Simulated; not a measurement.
# Magnetic state of hypothetical La2CoTe2S2 from several starts, part 2 of 3

Wanted: the moments of hypothetical La2CoTe2S2 and the energy of each order that was tried.

Plane-wave spin-polarised DFT; first run at PBE with U = 4.55 eV on Co d; each input names its own settings.

So far: The structure; Coarse relaxation.

### 3. Relaxation

Level of this step: PBE with U = 4.55 eV on Co d; plane-wave spin-polarised DFT, collinear, default PAW files, relaxation of atoms and cell.

This relaxation starts from the cell in which the run before ended, with a plane-wave basis chosen for that cell.

input.yaml

```yaml
crystal:
  lattice:
    - [7.15475317, -2.26247152, 1.23974873]
    - [7.15475317, 2.26247152, 1.23974873]
    - [-3.39197211, 0.0, 4.97632449]
  atoms:
    - { symbol: La, position: [0.16371228, 0.16371228, 0.66391621] }
    - { symbol: La, position: [0.83628772, 0.83628772, 0.33608379] }
    - { symbol: Co, position: [0.0, 0.0, 0.0], spin: 3.0 }
    - { symbol: Te, position: [0.4998648, 0.4998648, 0.74310336] }
    - { symbol: Te, position: [0.5001352, 0.5001352, 0.25689664] }
    - { symbol: S, position: [0.79883029, 0.79883029, 0.79912292] }
    - { symbol: S, position: [0.20116971, 0.20116971, 0.20087708] }
magnetization:
  spin_polarized: true
kpoints:
  mp_grid: { grid: [6, 6, 6] }
hamiltonian:
  xc: pbe
  hubbard:
    sites: [{ species: Co, l: d, u_eff: 4.55 }]
    projectors: ortho-atomic
scf:
  occupations: { method: fermi_dirac, width: 0.1 }
  lower_state_search: "off"
relax:
  adjacent_minimum: "off"
  f_tol: 0.01
  max_steps: 60
  cell: {}
```

Run with:

```console
> dft run input.yaml --threads 4 --pin off --max-ram 8192MiB --backend cpu --events-out ev --progress --plain --runs-dir out
```

Numbers of over 12 decimals in the logs are rounded to 6 here.

The log of the run:

```text
[...]
Crystal: 7 atoms, lattice volume = 180.136 Å³
Basis set: ecut = 420 eV, 3563 PW (Γ), exchange–correlation on 108×108×90 points (8 copies of the dense FFT grid, shifted against one another)
Bands: 52, of which v1, the nominal top of the filled ones, is band 42 counted from 1 (41 counted from 0)
Symmetry: 4 space group operations
[...]
k-points: 68 of 216
[...]
Starting moments: Σ|m| = 3 μB on 1 of 7 sites
[...]
SCF iter   1: F=—  HF=-33398.168483 eV  |F-HF|=—  |Δ(HF+E_count)|=         —  Δρ=1.06e-1 (↑4.75e-2 ↓1.06e-1)  dr2=7.02e1  dr2_m=2.33e0  M=3.782 μB ∫|m|=4.312 μB  β_m=0.30  ethr=3.10e-3  ⟨swp⟩=6.2  Hψ=54515  notcnv=0
automatic band count: the SCF goes on with 61 bands, as 52 were too few: the levels above may hold too much charge
[...]
SCF iter   2: F=—  HF=-33400.082971 eV  |F-HF|=—  |Δ(HF+E_count)|=    1.91e0  Δρ=1.83e-1 (↑2.22e-2 ↓1.83e-1)  dr2=5.48e1  dr2_m=1.22e1  M=0.999 μB ∫|m|=1.099 μB  β_m=0.30  ethr=3.10e-3  ⟨swp⟩=3.7  Hψ=21471  notcnv=0
[...]
SCF iter  15: F=-33398.031499 eV  HF=-33398.031499 eV  |F-HF|=2.37e-8  |Δ(HF+E_count)|=   7.91e-8  Δρ=1.75e-6 (↑1.75e-6 ↓1.58e-6)  dr2=3.69e-8  dr2_m=3.14e-10  M=1.924 μB ∫|m|=2.144 μB  ethr=1.20e-10  ⟨swp⟩=3.0  Hψ=30098  notcnv=0
SCF 1 converged in 15 iterations: F = -33398.031499 eV  dr2 = 3.69e-8
[...]
relax step   1: F+E_penalty+E_count = -33398.03149913 eV  Δ(F+E_penalty+E_count) = +0.000e0 eV  max|allowed force component| = 1.502e-1 eV/Å  Δτ_max = 0.0000 Å  P = +0.385 GPa  Ω = 180.136 Å³  (15 SCF iters, dr2 threshold 1.00e-7 eV, accepted)
[...]
relax step   2: F+E_penalty+E_count = -33398.04982082 eV  Δ(F+E_penalty+E_count) = -1.832e-2 eV  max|allowed force component| = 2.852e-1 eV/Å  Δτ_max = 0.0495 Å  P = -0.183 GPa  Ω = 181.645 Å³  energy of the carried Pulay correction = -1.887e-4 eV  (9 SCF iters, dr2 threshold 7.00e-7 eV, accepted)
[...]
relax step   4: F+E_penalty+E_count = -33398.07687042 eV  Δ(F+E_penalty+E_count) = -2.323e-3 eV  max|allowed force component| = 2.978e-2 eV/Å  Δτ_max = 0.0079 Å  P = +0.001 GPa  Ω = 181.897 Å³  energy of the carried Pulay correction = -2.200e-4 eV  (5 SCF iters, dr2 threshold 6.76e-7 eV, accepted)
[...]
relax step   6: F+E_penalty+E_count = -33398.07793949 eV  Δ(F+E_penalty+E_count) = -2.313e-4 eV  max|allowed force component| = 3.697e-3 eV/Å  Δτ_max = 0.0070 Å  P = +0.012 GPa  Ω = 182.320 Å³  energy of the carried Pulay correction = -2.726e-4 eV  (7 SCF iters, dr2 threshold 2.57e-8 eV, accepted)
[...]
relax step   7: F+E_penalty+E_count = -33398.07822056 eV  Δ(F+E_penalty+E_count) = -2.811e-4 eV  max|allowed force component| = 3.707e-3 eV/Å  Δτ_max = 0.0000 Å  P = +0.013 GPa  Ω = 182.320 Å³  stress off target by 2.20e-2 GPa  SCF on the basis re-selected at this cell (its energy is not comparable with the rows above)  (11 SCF iters)
[...]
SCF converged after 11 iterations
Magnetization: 1.9634 μB (42.4817 up, 40.5183 down)
Absolute magnetization: 2.1405 μB (∫|ρ↑−ρ↓|, with the PAW one-centre terms)
[...]
Per-site moments (μB) at R_I (Å): [(0.019331, 1.173175), (0.019331, 1.173175), (1.860949, 1.116255), (-0.010668, 1.124048), (-0.010668, 1.124048), (0.00182714, 1.116255), (0.00182714, 1.116255)]
Free energy (F): -33398.078221 eV
[...]
Internal energy: -33398.039906 eV  (E = F + TS)
E sigma→0 (E₀):  -33398.059063 eV
Entropy (-TS):   -0.038314 eV (-5.473 meV/atom)
Fermi energy:    10.756793 eV
[...]
--- Forces (eV/Å), atoms counted from 1 ---
  atom   1  La    -0.00140971     0.00000000    -0.00075060
  atom   2  La     0.00140971     0.00000000     0.00075060
  atom   3  Co     0.00000000     0.00000000     0.00000000
  atom   4  Te    -0.00129063     0.00000000     0.00172642
  atom   5  Te     0.00129063     0.00000000    -0.00172642
  atom   6  S      0.00370688     0.00000000     0.00152087
  atom   7  S     -0.00370688     0.00000000    -0.00152087
  max |Σ_I F_I| component: 4.34e-19 eV/Å
--- Stress (GPa, compression-positive) ---
        0.017650       0.000000       0.003370
        0.000000       0.001554       0.000000
        0.003365       0.000000       0.019377
  P = ⅓ Tr σ = 0.0129 GPa (0.129 kbar)
Occupation matrices written to <dir>
--- Relaxed structure (6 steps of the walk, 6 accepted, 1 SCFs on fresh bases) ---
[...]
cell:  # Å, volume = 182.3202 Å³
    - [7.233818, -2.219055, 1.195408]
    - [7.233818, 2.219055, 1.195408]
    - [-3.482332, 2.823852830292803e-17, 5.103500]
  atoms:
    - { symbol: La, position: [0.162738, 0.162738, 0.662743] }
    - { symbol: La, position: [0.837262, 0.837262, 0.337257] }
    - { symbol: Co, position: [0, 0, -1.906150210036302e-19] }
    - { symbol: Te, position: [0.499999, 0.499999, 0.744021] }
    - { symbol: Te, position: [0.500001, 0.500001, 0.255979] }
    - { symbol: S, position: [0.796508, 0.796508, 0.796555] }
    - { symbol: S, position: [0.203492, 0.203492, 0.203445] }
```

Run time: 3.3 min. Hardware: 4 threads of Arm Neoverse V1, shared host; peak memory 1.9 GiB.

Relaxation path:

```
step  energy less that of the first step (eV)  largest force component (eV/Å)  pressure (GPa)  volume (Å³)
   1                                   0.0000                          0.1502            0.39       180.14
   2                                  -0.0183                          0.2852           -0.18       181.65
   3                                  -0.0430                          0.1040           -0.08       181.91
   4                                  -0.0454                          0.0298            0.00       181.90
   5                                  -0.0462                          0.0203           -0.01       182.19
   6                                  -0.0464                          0.0037            0.01       182.32
  7*                                  -0.0467                          0.0037            0.01       182.32
```

Relaxation steps marked * repeat the geometry before them on a plane-wave basis chosen anew for their cell, so energy and pressure can jump there.

The run keeps the 4 symmetry operations that it works with, so distortions that break them were not tested.

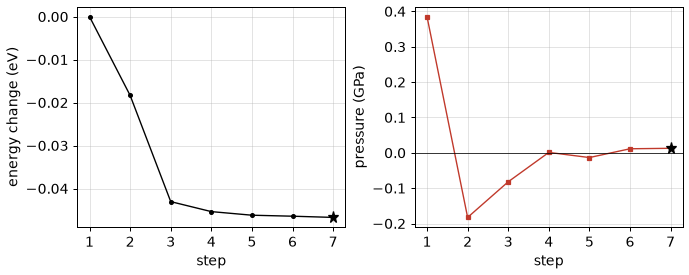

Energy and pressure along the relaxation. Stars mark steps on a basis chosen anew.

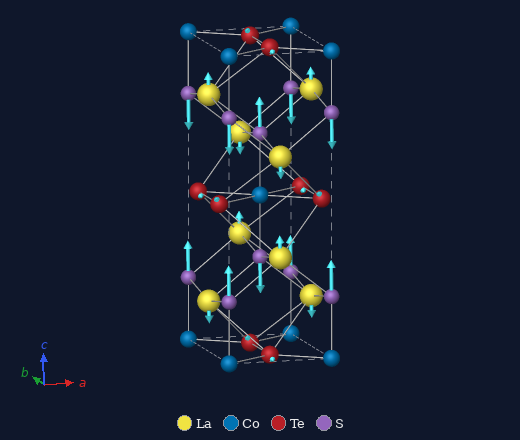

Displacements in the relaxation, exaggerated, measured against the changing cell; the longest in the cell stands for 0.03 Å. Some periodic images of atoms are drawn too.

```
conventional cell, symmetrised  before   after  change
                         a (Å)   4.525   4.438  -1.9 %
                         b (Å)   6.022   6.178  +2.6 %
                         c (Å)  13.221  13.298  +0.6 %
              volume (Å³/atom)   25.73   26.05  +1.2 %
```

The atoms that moved most (Å, as changes of fractional coordinates times the final cell):

```
atom      dx     dy      dz  length
  S6  -0.025  0.000  -0.019   0.031
  S7   0.025  0.000   0.019   0.031
 La2   0.010  0.000   0.008   0.013
 La1  -0.010  0.000  -0.008   0.013
 Te5   0.001  0.000  -0.005   0.005
 Te4  -0.001  0.000   0.005   0.005
```

The relaxation ends with a largest force component of 0.0037 eV/Å and a pressure of 0.01 GPa.

### 4. Start 1: ferro +

The density is converged from the given moments; the state reached depends on that start.

All moments start parallel, the simplest order.

input.yaml

```yaml
crystal:
  lattice:
    - [7.23381774, -2.21905476, 1.19540763]
    - [7.23381774, 2.21905476, 1.19540763]
    - [-3.4823324, 0.0, 5.10349952]
  atoms:
    - { symbol: La, position: [0.16273816, 0.16273816, 0.66274346] }
    - { symbol: La, position: [0.83726184, 0.83726184, 0.33725654] }
    - { symbol: Co, position: [0.0, 0.0, 0.0], spin: 3.0 }
    - { symbol: Te, position: [0.49999876, 0.49999876, 0.74402077] }
    - { symbol: Te, position: [0.50000124, 0.50000124, 0.25597923] }
    - { symbol: S, position: [0.7965081, 0.7965081, 0.79655485] }
    - { symbol: S, position: [0.2034919, 0.2034919, 0.20344515] }
magnetization:
  spin_polarized: true
kpoints:
  mp_grid: { grid: [6, 6, 6] }
hamiltonian:
  xc: pbe
  hubbard:
    sites: [{ species: Co, l: d, u_eff: 4.55 }]
    projectors: ortho-atomic
scf:
  occupations: { method: fermi_dirac, width: 0.1 }
checkpoint:
  write: ground.run
  compress: false
  write_wavefunctions: false
  write_every: 100000
```

The log of the run:

```text
[...]
Crystal: 7 atoms, lattice volume = 182.320 Å³
Basis set: ecut = 420 eV, 3591 PW (Γ)
Bands: 52, of which v1, the nominal top of the filled ones, is band 42 counted from 1 (41 counted from 0)
Symmetry: 4 space group operations
[...]
k-points: 68 of 216
[...]
Starting moments: Σ|m| = 3 μB on 1 of 7 sites
[...]
SCF iter   1: F=—  HF=-33398.394913 eV  |F-HF|=—  |Δ(HF+E_count)|=         —  Δρ=1.13e-1 (↑4.98e-2 ↓1.13e-1)  dr2=7.95e1  dr2_m=2.86e0  M=3.968 μB ∫|m|=4.402 μB  β_m=1.00  ethr=3.10e-3  ⟨swp⟩=6.2  Hψ=54802  notcnv=0
[...]
SCF iter   7: F=—  HF=-33397.679155 eV  |F-HF|=—  |Δ(HF+E_count)|=   2.54e-1  Δρ=7.05e-3 (↑3.87e-3 ↓7.05e-3)  dr2=2.36e-2  dr2_m=4.68e-2  M=2.007 μB ∫|m|=2.226 μB  β_m=0.30  ethr=1.57e-4  ⟨swp⟩=2.4  Hψ=14481  notcnv=0
[...]
spin-set hold released at iteration 7 (site moments contracting): the magnetisation degrees of freedom join the quasi-Newton model from the next iteration; the mixer history was flushed
SCF iter   8: F=—  HF=-33397.843052 eV  |F-HF|=—  |Δ(HF+E_count)|=   1.64e-1  Δρ=5.52e-3 (↑3.57e-3 ↓5.52e-3)  dr2=1.41e-2  dr2_m=3.20e-2  M=2.003 μB ∫|m|=2.208 μB  β_m=0.64  ethr=2.84e-5  ⟨swp⟩=2.5  Hψ=12550  notcnv=0
[...]
SCF iter  25: F=-33398.078241 eV  HF=-33398.078241 eV  |F-HF|=1.87e-9  |Δ(HF+E_count)|=   6.68e-8  Δρ=6.08e-7 (↑3.83e-7 ↓6.08e-7)  dr2=2.56e-9  dr2_m=1.43e-10  M=1.963 μB ∫|m|=2.139 μB  ethr=2.21e-11  ⟨swp⟩=1.0  Hψ=24118  notcnv=0
SCF 1 converged in 25 iterations: F = -33398.078241 eV  dr2 = 2.56e-9
[...]
Bands: 61, of which v1, the nominal top of the filled ones, is band 42 counted from 1 (41 counted from 0)
Symmetry: 2 space group operations
k-points: 112 of 216
[...]
SCF iter   4: F=—  HF=-33398.078241 eV  |F-HF|=—  |Δ(HF+E_count)|=   2.90e-5  Δρ=1.39e-5 (↑1.39e-5 ↓1.33e-5)  dr2=1.16e-6  dr2_m=1.45e-9  M=1.963 μB ∫|m|=2.139 μB  ethr=3.20e-7  ⟨swp⟩=1.0  Hψ=28254  notcnv=0
an SCF along what the orbitals of the run's state read of its open shells (or to have them read: on a GPU, or by another smearing), with 2 of the crystal's symmetry operations given up (112 k-points in place of 68), reached no lower state that the run goes on to. This is no proof of a minimum
SCF converged after 25 iterations
an eigenvalue changed by more than its tolerance at an iteration that met the thresholds in force, so the SCF went on 2 times, its first undamped step at iteration 23: the last check found none over its tolerance
Magnetization: 1.9634 μB (42.4817 up, 40.5183 down)
Absolute magnetization: 2.1405 μB (∫|ρ↑−ρ↓|, with the PAW one-centre terms)
[...]
Per-site moments (μB) at R_I (Å): [(0.019331, 1.173175), (0.019331, 1.173175), (1.860951, 1.116255), (-0.010667, 1.124048), (-0.010667, 1.124048), (0.001826, 1.116255), (0.001826, 1.116255)]
Free energy (F): -33398.078241 eV
[...]
Internal energy: -33398.039927 eV  (E = F + TS)
E sigma→0 (E₀):  -33398.059084 eV
Entropy (-TS):   -0.038314 eV (-5.473 meV/atom)
Fermi energy:    10.756802 eV
[...]
Occupation matrices written to <dir>
```

The job ended after 4 min (4 threads; peak memory 6 GiB).

In the SCF lines HF is the Harris–Foulkes energy and dr2 the Hartree energy of the density residual, in eV; the loop may stop once dr2 is under the threshold and the program's other checks hold. Hψ counts applications of the Hamiltonian.

Site moment by atom:

```
atom  site moment (μB)
 La1              0.02
 La2              0.02
 Co3              1.86
 Te4             -0.01
 Te5             -0.01
  S6              0.00
  S7              0.00
```

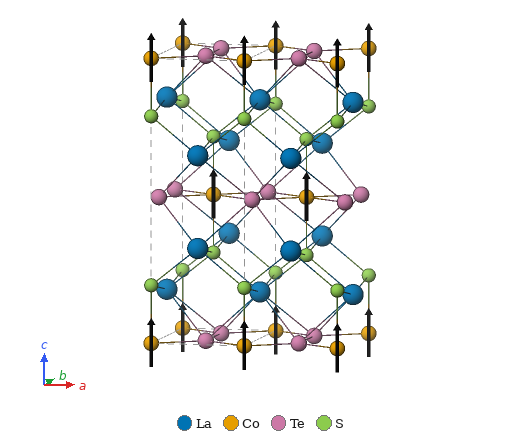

Site moment as arrows, the longest 1.86 μB. Up and down stand for the sign. Arrows give size and sign along the axis of quantisation, drawn up and down the page. 2×1×1 conventional cells are drawn. Some periodic images of atoms are drawn too.

The run ends ferromagnetic, with moments up to 1.86 μB.

### 5. Run 2 (antiferro q=(0,1/2,1/2) +−)

Wavevectors q are in fractions of the reciprocal vectors of the first cell as typed.

Opposed moments come next; the k mesh has the same density, so that energies compare.

To compare like with like, the orbital state of the lowest run so far is carried over.

The cell is doubled to 14 atoms to hold this order.

input.yaml

```yaml
crystal:
  lattice:
    - [7.23381774, -2.21905476, 1.19540763]
    - [14.46763548, 4.43810952, 2.39081526]
    - [3.75148534, 2.21905476, 6.29890715]
  atoms:
    - { symbol: La, position: [0.16273816, 0.74999735, 0.66274346] }
    - { symbol: La, position: [0.16273816, 0.24999735, 0.66274346] }
    - { symbol: La, position: [0.83726184, 0.25000265, 0.33725654] }
    - { symbol: La, position: [0.83726184, 0.75000265, 0.33725654] }
    - { symbol: Co, position: [0.0, 0.0, 0.0], spin: 3.0 }
    - { symbol: Co, position: [0.0, 0.5, 0.0], spin: -3.0 }
    - { symbol: Te, position: [0.49999876, 0.877988995, 0.74402077] }
    - { symbol: Te, position: [0.49999876, 0.377988995, 0.74402077] }
    - { symbol: Te, position: [0.50000124, 0.122011005, 0.25597923] }
    - { symbol: Te, position: [0.50000124, 0.622011005, 0.25597923] }
    - { symbol: S, position: [0.7965081, 0.999976625, 0.79655485] }
    - { symbol: S, position: [0.7965081, 0.499976625, 0.79655485] }
    - { symbol: S, position: [0.2034919, 2.3375e-05, 0.20344515] }
    - { symbol: S, position: [0.2034919, 0.500023375, 0.20344515] }
magnetization:
  spin_polarized: true
kpoints:
  mp_grid: { grid: [6, 3, 6] }
hamiltonian:
  xc: pbe
  hubbard:
    occupation_matrices:
      a2_more:
        matrix:
          - [0.9725, 0.0004, 0.0, -0.0059, 0.0]
          - [0.0004, 0.9838, 0.0, -0.0056, 0.0]
          - [0.0, 0.0, 0.9752, 0.0, -0.0063]
          - [-0.0059, -0.0056, 0.0, 0.97, 0.0]
          - [0.0, 0.0, -0.0063, 0.0, 0.9802]
      a2_less:
        matrix:
          - [0.9485, -0.0173, 0.0, 0.0016, 0.0]
          - [-0.0173, 0.379, 0.0, 0.4216, 0.0]
          - [0.0, 0.0, 0.3656, 0.0, -0.4146]
          - [0.0016, 0.4216, 0.0, 0.6278, 0.0]
          - [0.0, 0.0, -0.4146, 0.0, 0.6904]
    sites:
      - { site: 4, l: d, u_eff: 4.55, starting_ns: [{ spin: up, occupation_matrix: a2_more }, { spin: down, occupation_matrix: a2_less }] }
      - { site: 5, l: d, u_eff: 4.55, starting_ns: [{ spin: up, occupation_matrix: a2_less }, { spin: down, occupation_matrix: a2_more }] }
    projectors: ortho-atomic
scf:
  occupations: { method: fermi_dirac, width: 0.1 }
  lower_state_search: "off"
checkpoint:
  write: ground.run
  compress: false
  write_wavefunctions: false
  write_every: 100000
```

The log of the run:

```text
basis.fft_grid_basis auto: the FFT boxes are laid along the combinations [[1, 0, -1], [-1, 1, -1], [0, 0, 1]] of the cell's own vectors, 7.607, 7.607 and 7.660 Å long. The dense box has 54×54×54 points. Along the cell's own vectors, as sized, it would have 54×108×54, 2.00 times as many. basis.fft_grid_basis: typed keeps the cell's own vectors: state it where this run's energies or levels are differenced outside the engine with another run's, or held beside a run that keeps those vectors.
[...]
Crystal: 14 atoms, lattice volume = 364.640 Å³
Basis set: ecut = 420 eV, 7153 PW (Γ), FFT grids on a1−a3, −a1+a2−a3, a3
Bands: 104, of which v1, the nominal top of the filled ones, is band 83 counted from 1 (82 counted from 0)
Symmetry: 2 space group operations
[...]
k-points: 56 of 108
[...]
Starting moments: Σ|m| = 6 μB on 2 of 14 sites
Starting magnetic order: antiferromagnet; a translation exchanges its spin sublattices: spin-degenerate at every k-point
[...]
SCF iter   1: F=—  HF=-66797.883025 eV  |F-HF|=—  |Δ(HF+E_count)|=         —  Δρ=3.94e-2 (↑3.94e-2 ↓3.94e-2)  dr2=2.18e1  dr2_m=2.87e0  M=0.000 μB ∫|m|=4.305 μB  β_m=0.30  ethr=3.10e-3  ⟨swp⟩=6.1  Hψ=47262  notcnv=0
[...]
SCF iter  15: F=-66796.161969 eV  HF=-66796.161969 eV  |F-HF|=1.56e-8  |Δ(HF+E_count)|=   4.56e-7  Δρ=2.40e-6 (↑2.40e-6 ↓2.40e-6)  dr2=8.93e-8  dr2_m=3.35e-9  M=0.000 μB ∫|m|=4.195 μB  ethr=6.02e-11  ⟨swp⟩=2.3  Hψ=19713  notcnv=0
SCF 1 converged in 15 iterations: F = -66796.161969 eV  dr2 = 8.93e-8
[...]
SCF converged after 15 iterations
Magnetization: 0.0000 μB (83.0000 up, 83.0000 down)
Absolute magnetization: 4.2055 μB (∫|ρ↑−ρ↓|, with the PAW one-centre terms)
[...]
Per-site moments (μB) at R_I (Å): [(-1.2471737913317784e-6, 1.173175), (1.2471737912223519e-6, 1.173175), (-1.2471737914041436e-6, 1.173175), (1.2471737913749137e-6, 1.173175), (1.864807, 1.116255), (-1.864807, 1.116255), (2.423365513499509e-5, 1.124048), (-2.4233655135109407e-5, 1.124048), (2.4233655134793545e-5, 1.124048), (-2.4233655135186917e-5, 1.124048), (0.00191796, 1.116255), (-0.00191796, 1.116255), (0.00191796, 1.116255), (-0.00191796, 1.116255)]
Free energy (F): -66796.161969 eV
[...]
Internal energy: -66796.081482 eV  (E = F + TS)
E sigma→0 (E₀):  -66796.121726 eV
Entropy (-TS):   -0.080487 eV (-5.749 meV/atom)
Fermi energy:    10.734094 eV
[...]
--- Specified on-site occupations, and those of the state reported ---
  electrons in the specified blocks: 15.7860 specified, 15.7864 found
  site 5 (l=d) ↑: largest change of an orbital's occupation 0.0031; electrons 3.0113 specified, 3.0111 found; spectral distance 0.0040
  site 4 (l=d) ↓: largest change of an orbital's occupation 0.0031; electrons 3.0113 specified, 3.0111 found; spectral distance 0.0040
[...]
Occupation matrices written to <dir>
```

Run time: 87 s. Hardware: 4 threads; peak memory 4.2 GiB; 5.8 min of CPU time.

Site moment by atom:

```
atom  site moment (μB)
 La1              0.00
 La2              0.00
 La3              0.00
 La4              0.00
 Co5              1.86
 Co6             -1.86
 Te7              0.00
 Te8              0.00
 Te9              0.00
Te10              0.00
 S11              0.00
 S12              0.00
 S13              0.00
 S14              0.00
```

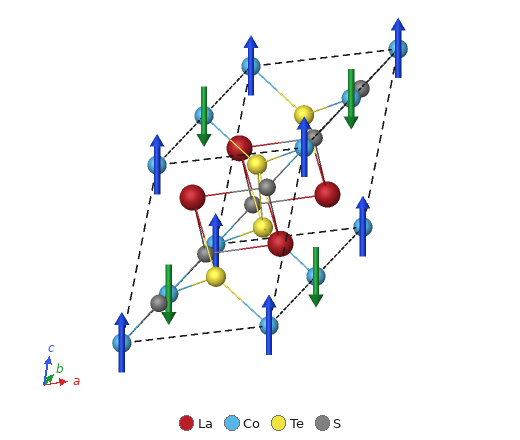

Site moment as arrows, the longest 1.86 μB. Up and down stand for the sign. Arrows give size and sign along the axis of quantisation, drawn up and down the page. The two directions have two colours. Bonds to atoms that aren't drawn are left out. Some periodic images of atoms are drawn too.

The run ends antiferromagnetic, with moments up to 1.86 μB, 0.392 meV an atom below the first run in free energy.

[end of part 2 of 3]

[Logs and program files are shortened in this print: banners, set-up blocks, solver, clock and traceback lines can be left out without a mark of their own.]

[Logs are printed without paths, hosts, clocks, repeated set-up lines and the standing remarks that a program may print on its own settings, such as how far it seeks lower states.]

[Hosts, paths, dates, database ids (printed as entryN), source tags and the programs' standing remarks are cut or masked in the printed files.]

[Where a cell is said to come from a database of computed structures, the database is the Materials Project.]
